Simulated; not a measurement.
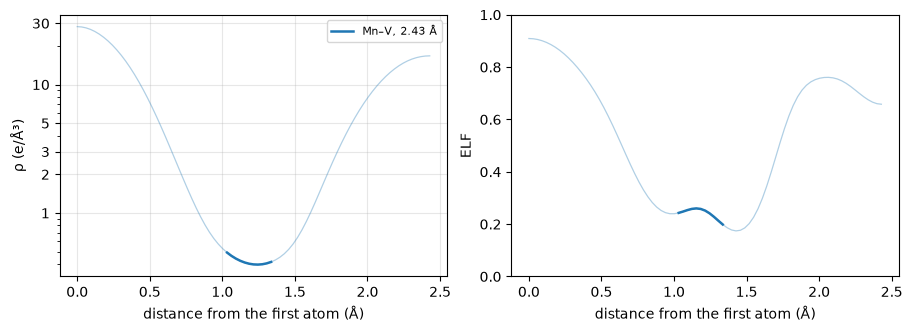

Figure 1: MnV. Valence electron density and ELF along straight lines between neighbouring atoms. Thin, pale parts lie inside the atomic spheres.

Space group Pm-3m; computed without spin polarisation.

Computed with an electronic-structure code, DFT LDA, scalar-relativistic, plane waves, PAW.

The density is the valence pseudo-density of a PAW calculation; it isn't the true density close to the nuclei.

### What can be read from the curves?

Mn–V (2.43 Å): ρ is about 0.4 e/Å³ halfway; the ELF is about 0.25 at the midpoint: no shared electron pair shows on this line.

The LDA cell relaxation behind this (2 atoms in its input) took 11 s (wall time) on one thread of Arm Neoverse V2, with a peak memory of 0.35 GiB. The host was shared with other jobs. The program was a development build.
